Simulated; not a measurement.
**SrCl$_{2}$: 7 runs along one coordinate**

System: SrCl$_{2}$ (Fm-3m, 3 atoms in the cell).
Method: Kohn-Sham DFT of a periodic cell, PBE, all-electron LAPW, scalar-relativistic, no spin polarisation.

The 7 runs differ only in the geometry, by an even scaling of the cell at fixed fractional positions. The structure derives from an entry of the Crystallography Open Database.

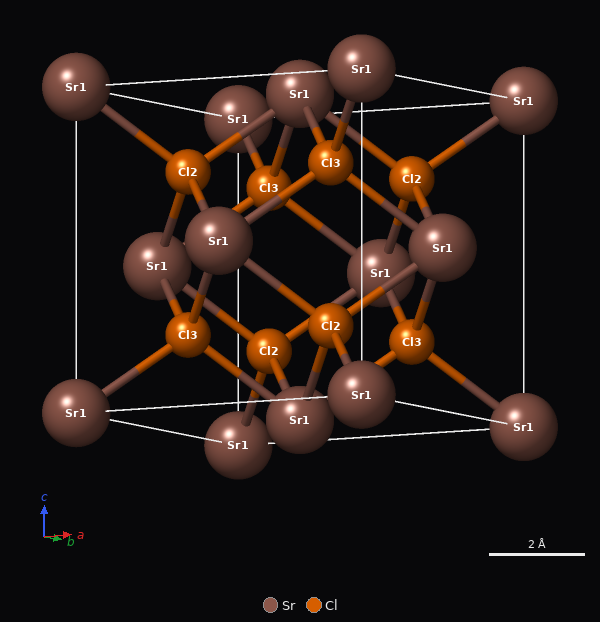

Figure 1. The structure of run 4 (ball-and-stick view of the cell 4 times as large as that of the calculation, set on its symmetry axes, seen at an oblique angle; atoms are numbered from 1 in the order of the input). An atom can appear more than once, as a periodic image.

### Input of run 4
```yaml
crystal:
  lattice:
    - [0.0, 3.48835, 3.48835]
    - [3.48835, 0.0, 3.48835]
    - [3.48835, 3.48835, 0.0]
  atoms:
    - { symbol: Sr, position: [0.0, 0.0, 0.0] }
    - { symbol: Cl, position: [0.75, 0.75, 0.75] }
    - { symbol: Cl, position: [0.25, 0.25, 0.25] }
kpoints:
  mp_grid: { grid: [7, 7, 7] }
scf:
  occupations: { method: fermi_dirac, width: 0.05 }
hamiltonian:
  xc: pbe
  pseudopotentials: { kind: all_electron, lapw: { basis_error: 0.001 } }
output:
  forces: true
  stress: true
  eigenvalues: true
```

Command:
```bash
dft run input.yaml --threads 2 --pin off --max-ram 6144MiB --backend cpu --events-out ev --progress --plain --runs-dir out
```

Run 5 differs from it as follows:
```diff
-    - [0.0, 3.48835, 3.48835]
-    - [3.48835, 0.0, 3.48835]
-    - [3.48835, 3.48835, 0.0]
+    - [0.0, 3.5114523289, 3.5114523289]
+    - [3.5114523289, 0.0, 3.5114523289]
+    - [3.5114523289, 3.5114523289, 0.0]
```

### Results, with one run withheld

| run | volume per atom (Å³) | free energy per atom, from the lowest run given (meV) | pressure (GPa) | gap on the mesh (eV) |
| --- | --- | --- | --- | --- |
| 1 | 26.601 | 25.96 | 3.68 | 5.58 |
| 2 | 27.167 | 14.75 | 2.69 | 5.54 |
| 3 | 27.733 | 6.87 | 1.79 | 5.46 |
| 4 | 28.299 | 1.98 | 0.99 | 5.38 |
| 5 | 28.865 | ? | ? | ? |
| 6 | 29.431 | 0.00 | −0.38 | 5.22 |
| 7 | 29.997 | 2.39 | −0.96 | 5.15 |

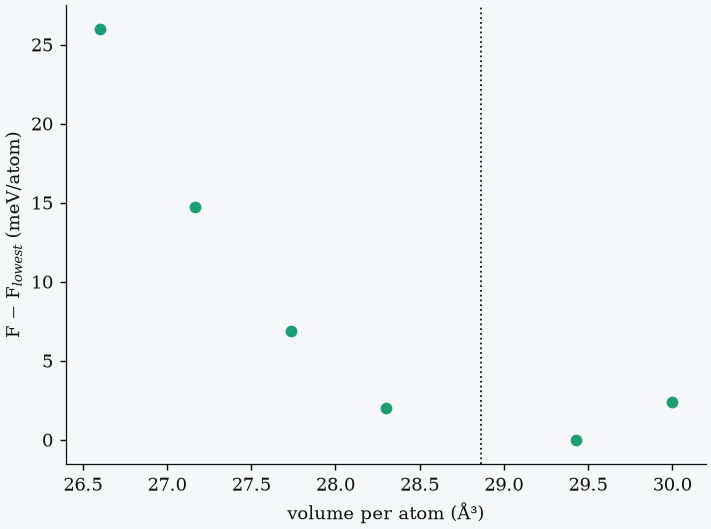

Figure 2. Free energy per atom of the runs given; the dotted line marks run 5.

Estimate the energy of run 5 from the others.

A cubic polynomial in V^(−2/3) (the Birch–Murnaghan form), fitted to the 6 runs given, misses them by under 0.01 meV per atom. With x = V^(−2/3) − 0.10803 Å⁻², it reads F = 2.8975 + 2866.2 x + 6.2444e+05 x² + 1.2961e+06 x³ (meV per atom). At run 5 it gives −0.22 meV per atom, and the run itself gives −0.22. The slope of the fit gives a pressure −dF/dV of 0.27 GPa there, and the run prints 0.27 GPa. The fit has its minimum at 29.092 Å³ per atom, where V d²F/dV² gives 33.7 GPa: the bulk modulus at this level, since symmetry fixes the shape and the positions. The gap on the mesh goes, without turning, from 5.58 eV in run 1 to 5.15 eV in run 7; run 5 has 5.30 eV. These are gaps of this functional on this mesh, which can miss the band edges; they aren't the measured gap.

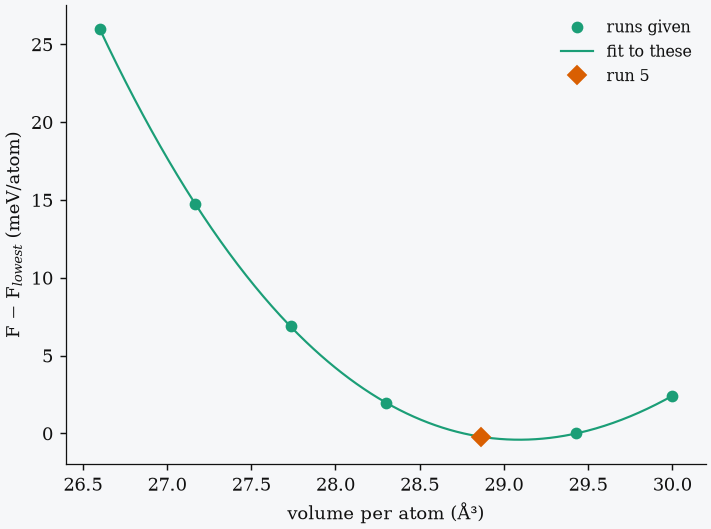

Figure 3. The fit and the withheld run.

### Output, shortened to warnings, some set-up lines, iterations and results (run 5)
```
Basis set: ecut = 153.94927562211615 eV, 339 PW (Γ), exchange–correlation at level 2
Symmetry: 48 space group operations
k-points: 20 of 343
Initial density: superposition of atomic densities (chi_scale 0.1, normalization cell, long waves kept (reshape's long-wave potential 0.00 eV rms))
[...]
SCF iter   1: F=—  HF=-111642.956542 eV  |F-HF|=—  |Δ(HF+E_count)|=         —  Δρ=1.92e-2  dr2=6.28e-1  ethr=1.12e-3  ⟨swp⟩=2.0  Hψ=4073  notcnv=0
SCF iter   2: F=—  HF=-111642.633486 eV  |F-HF|=—  |Δ(HF+E_count)|=   3.23e-1  Δρ=8.85e-3  dr2=1.48e-1  ethr=1.12e-3  ⟨swp⟩=2.8  Hψ=2187  notcnv=0
SCF iter   3: F=—  HF=-111642.656897 eV  |F-HF|=—  |Δ(HF+E_count)|=   2.34e-2  Δρ=5.11e-3  dr2=5.33e-2  ethr=2.64e-4  ⟨swp⟩=2.0  Hψ=2140  notcnv=0
SCF iter   4: F=—  HF=-111642.682286 eV  |F-HF|=—  |Δ(HF+E_count)|=         —  Δρ=7.30e-4  dr2=1.04e-3  ethr=1.85e-6  ⟨swp⟩=2.0  Hψ=3495  notcnv=0
SCF iter   5: F=—  HF=-111642.684874 eV  |F-HF|=—  |Δ(HF+E_count)|=   2.59e-3  Δρ=1.98e-4  dr2=6.87e-5  ethr=1.85e-6  ⟨swp⟩=3.0  Hψ=2204  notcnv=0
SCF iter   6: F=—  HF=-111642.685024 eV  |F-HF|=—  |Δ(HF+E_count)|=   1.49e-4  Δρ=1.03e-4  dr2=2.18e-5  ethr=1.23e-7  ⟨swp⟩=3.0  Hψ=2103  notcnv=0
SCF iter   7: F=—  HF=-111642.685091 eV  |F-HF|=—  |Δ(HF+E_count)|=   6.71e-5  Δρ=2.91e-5  dr2=1.89e-6  ethr=3.90e-8  ⟨swp⟩=3.0  Hψ=2147  notcnv=0
SCF iter   8: F=-111642.685098 eV  HF=-111642.685098 eV  |F-HF|=7.78e-8  |Δ(HF+E_count)|=   6.73e-6  Δρ=4.09e-6  dr2=3.19e-8  ethr=3.37e-9  ⟨swp⟩=3.0  Hψ=2176  notcnv=0
SCF 1 converged in 8 iterations: F = -111642.685098 eV  dr2 = 3.19e-8
SCF converged after 8 iterations
Free energy (F): -111642.685098 eV
Harris-Foulkes:  -111642.685098 eV  (|F-HF|=7.78e-8)
Internal energy: -111642.685098 eV  (E = F + TS)
E sigma→0 (E₀):  -111642.685098 eV
Fermi energy:    6.498886 eV
--- Per-component energies (eV) ---
  E_band       = -5862.386372
  E_kinetic    = 114339.626108
  E_xc         = -4400.090163
  E_electrostatic = -221582.221042  (all electrons and nuclei)
  E_smearing   = -0.000000  (= −TS)
  E_closure    = 0.000000  (closes the sum)
  E_atoms      = -111629.943624  (free atoms, spherical and without spin; not in F)
  Σ components = -111642.685098   (vs F -111642.685098, Δ=0.00e0)
  Basis errors (estimates in eV, not in F): energy 4.4e-4 per atom: plane waves 4.0e-4 (2.2e-4 summed), levels above the bands 1.5e-52, relativity 3.6e-8, radial functions 4.1e-5, core shells 2.9e-7; eigenvalues (radial functions only) 2.7e-6; not estimated: angular momenta, meshes, grids; target …
--- Forces (eV/Å), atoms counted from 1 ---
  atom   1  Sr    -0.00000000    -0.00000000     0.00000000
  atom   2  Cl     0.00000000     0.00000000     0.00000000
  atom   3  Cl     0.00000000    -0.00000000    -0.00000000
  max |Σ_I F_I| component: 5.78e-18 eV/Å
--- Stress (GPa, compression-positive) ---
        0.267910       0.000000      -0.000000
        0.000000       0.267910       0.000000
       -0.000000       0.000000       0.267910
  P = ⅓ Tr σ = 0.2679 GPa (2.679 kbar)
```

Cost: 7 timed runs behind this (PBE single point; inputs of 3 atoms) took 3.2 to 3.9 s of wall time each (median 3.5 s), on 2 threads of Arm Neoverse V2. The hosts were shared, so the times are rough. The program was a development build.
